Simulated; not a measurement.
**CH$_{6}$AlF$_{3}$Si: single-point calculation**

System: CH$_{6}$AlF$_{3}$Si.
Method: RKS PBE0-D4/def2-TZVPP.

The geometry is the reactant side of a reaction. The geometry comes from this level: PBE0-D4/def2-TZVP.

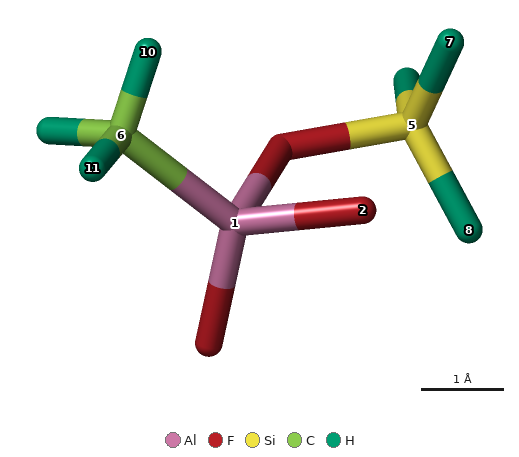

The input geometry (stick view, seen at a tilt; atoms are numbered from 1 in the order of the input). Sticks mark near contacts.

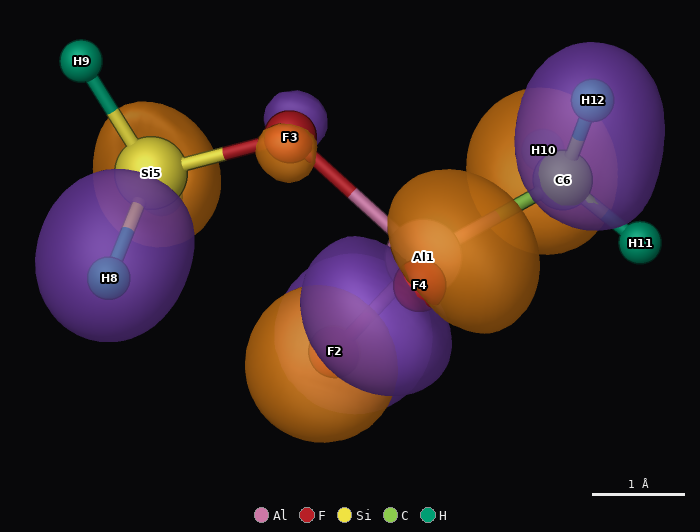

The HOMO−1 at ±0.08 Å⁻³ᐟ² (orange and purple are the two phases), seen at an oblique angle. By Hirshfeld shares it lies mainly on F4 (40 %), F2 (25 %) and C6 (10 %). Its energy is −10.50 eV.

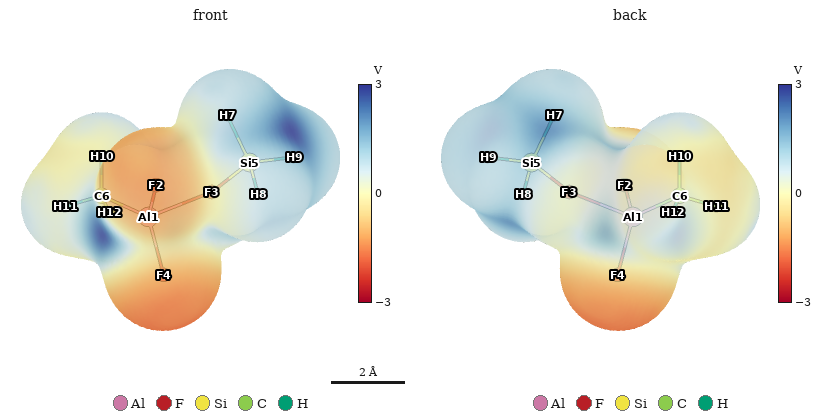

The molecular electrostatic potential painted on the density surface at 0.002 e/bohr³, seen at a tilt and from behind; red is negative and blue positive.

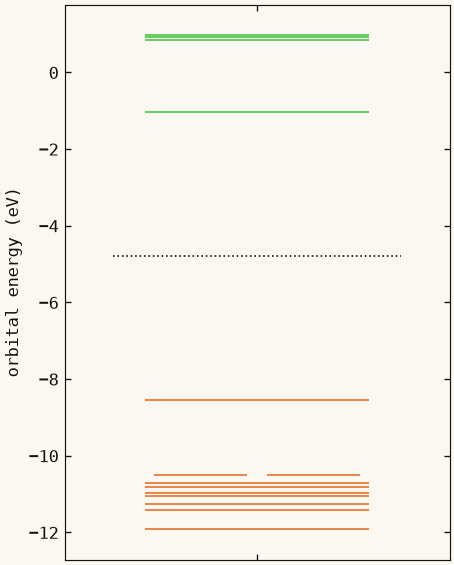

Orbital energies near the frontier; the dotted line parts filled from empty levels, and levels within 0.02 eV of each other stand side by side. Highest filled −8.54 eV, lowest empty −1.04 eV, 7.50 eV apart.

These pictures come from the run below.

## The input
```yaml
crystal:
  periodic: [false, false, false]
  atoms:
    - {symbol: Al, position_ang: [-0.932781, -0.505441, 0.076332]}
    - {symbol: F, position_ang: [-0.136191, -0.779575, 1.525424]}
    - {symbol: F, position_ang: [0.825814, -0.139468, -0.741138]}
    - {symbol: F, position_ang: [-1.291115, -1.892754, -0.751795]}
    - {symbol: Si, position_ang: [2.255591, -0.471504, 0.057527]}
    - {symbol: C, position_ang: [-1.974191, 1.102848, -0.163513]}
    - {symbol: H, position_ang: [2.360977, 0.486908, 1.169248]}
    - {symbol: H, position_ang: [2.219169, -1.887322, 0.453803]}
    - {symbol: H, position_ang: [3.261431, -0.210488, -0.993081]}
    - {symbol: H, position_ang: [-1.484818, 1.974343, 0.279173]}
    - {symbol: H, position_ang: [-2.955682, 1.008199, 0.309975]}
    - {symbol: H, position_ang: [-2.148201, 1.314355, -1.221854]}
basis:
  gaussian: {orbitals: def2-TZVPP}
hamiltonian: {xc: pbe0, dispersion: d4}
output: {orbitals: {seedname: orbitals}}
```

Launched with:
```bash
dft run in.yaml --threads 8 --pin off --events-out ev --progress --plain --max-ram 19148MiB
```

## Log
```
Functional definition: PBE0
  name "PBE0"
  cite "Adamo & Barone, J. Chem. Phys. 110, 6158 (1999) doi:10.1063/1.478522"
  cite "Perdew, Burke & Ernzerhof, Phys. Rev. Lett. 77, 3865 (1996) doi:10.1103/PhysRevLett.77.3865"
  parent pbe
  parameter a = 0.25
  parameter kappa = 0.804
  parameter beta = 0.06672455060314922
  exchange = (1 - a)*pbe_x(kappa = kappa, mu = beta*pi^2/3) + a*exact_x
  correlation = pbe_c(beta = beta)
1593 factors; their error is unknown
mean field evaluation 1: about -23745.9623 eV, gradient 7.3e1 eV
mean field evaluation 2: about -23739.6653 eV, gradient 9.6e1 eV
mean field evaluation 4: about -23755.2558 eV, gradient 3.8e0 eV
mean field evaluation 8: about -23755.2858 eV, gradient 3.1e-2 eV
mean field evaluation 16: about -23755.3366 eV, gradient 1.8e-5 eV
mean field -23755.33661354 eV, -872.9925186021 hartree, gradient 1.8e-5 eV, S^2 0.000000; 0 other end points of the search recorded, 0 dependent functions left out
reference -23755.33665362 eV, -872.9925200749 hartree; 33, 33 occupied and 259, 259 virtual orbitals, 1593 factors
Total energy: -23755.53526469 eV, -872.9998188972 hartree
```

## Results in brief

```tsv
quantity	value
outcome	converged
total energy	−23755.5353 eV
mean-field energy	−23755.3367 eV
dispersion energy	−0.1986 eV
SCF solution under orbital rotations	stable
HOMO	−8.54 eV
LUMO	−1.04 eV
hardware	8 threads of Arm Neoverse V1, 23 GiB of memory available, shared host
wall time	2.7 s (CPU time 19 s)
peak memory	0.9 GiB
```
